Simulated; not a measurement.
# Match the bands to the compounds

HfO₂ and HfS₂ in single layers of one structure, both from a PBE calculation by the program. They differ in one element alone, O and S, which stand in one column of the periodic table. Each panel has its zero at its own valence-band top.

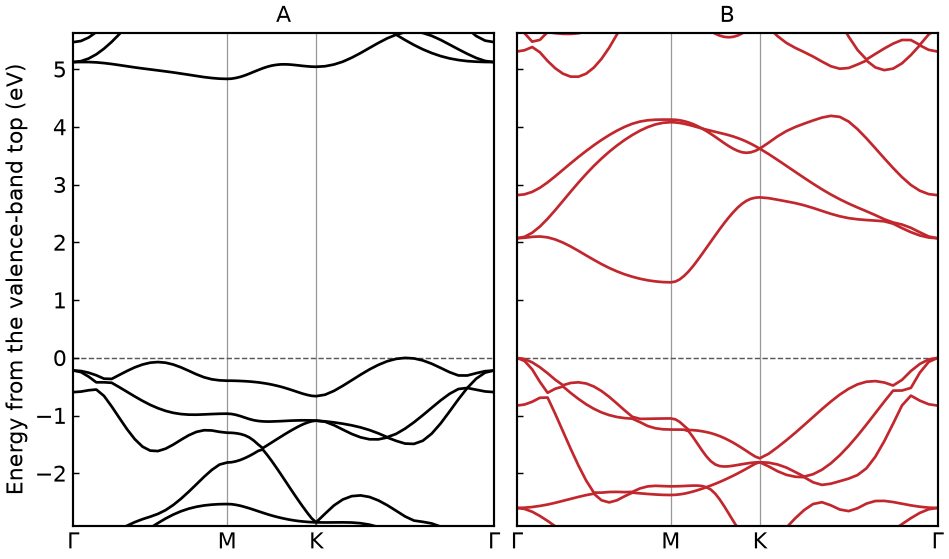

**Which panel shows which compound? The gap falls down the column in these runs.**

A is HfO₂ and B is HfS₂.

| compound | a (Å) | gap on the path (eV) | kind | valence top | conduction bottom |
| --- | --- | --- | --- | --- | --- |
| HfO₂ | 3.25 | 4.83 | indirect | between Γ and K (about 50 % of the way from Γ) | M |
| HfS₂ | 3.65 | 1.31 | indirect | Γ | M |

Both gaps are indirect on this path. Spin–orbit coupling is left out, which matters most for the heaviest of them.

What the underlying runs cost (SCF and bands, PBE, 3 atoms, cutoff 420 eV), on shared hosts:

| formula | k-mesh | hardware | wall time |
| --- | --- | --- | --- |
| HfO2 | 9×9×1 | 4 threads of Intel Xeon Platinum 8375C at 2.90GHz (Ice Lake) | 1.7 s |
| HfS2 | 8×8×1 | 4 threads of Arm Neoverse V2 | 2.5 s |
